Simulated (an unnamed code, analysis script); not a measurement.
# Energy of ZrMnP against its magnetic moment

ZrMnP in the orthorhombic space group Pnma, a = 6.448 Å, b = 3.631 Å and c = 7.588 Å. The total spin moment was held at a series of values (the cell holds 12 atoms), calculated in the unnamed code with the PBE functional (a plane-wave cutoff of 420 eV and 5 × 9 × 5 k-points). The second plot shows the slope dE/dM, which is the magnetic field needed to hold each moment. Energies count from the state without a moment.

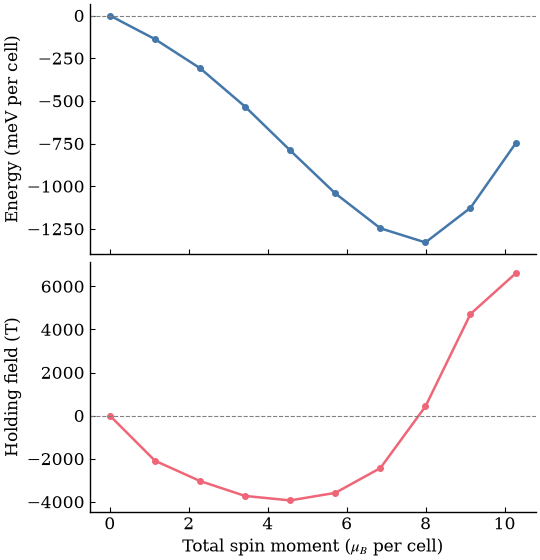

The energy falls as soon as a moment forms, so the state without spin is unstable, as by Stoner's criterion. A run with a free moment settles at 7.91 μB per cell, where the slope vanishes. The lowest point of the curve is 1330 meV below the state without spin. Holding 10.28 μB would take about 6600 T, far more than any laboratory magnet gives. The real crystal is a ferromagnet below about 370 K (arXiv:1612.03166). The cell is a computed one from the Materials Project, not a measured one.

Wall times in the study that this comes from, which may hold more runs than are used here (unnamed code, ZrMnP, 12 atoms, cutoff 420 eV), on shared hosts:

| run | level | k-mesh | hardware | runs | wall time |
| --- | --- | --- | --- | --- | --- |
| SCF, from a saved state | PBE, spin-polarised | 6×11×5 | 2 threads of Arm Neoverse V1 | 1 | 64 s |
| SCF | PBE | 5×9×5 | 1 thread of Arm Neoverse V1 | 2 | 39 s each |
| SCF | PBE, spin-polarised | 5×9×5 | 1 thread of Arm Neoverse V1 | 13 | 2.1 to 8.1 min each |

Each time is that of one step. Some steps read the files of earlier runs, which need not all be listed here.
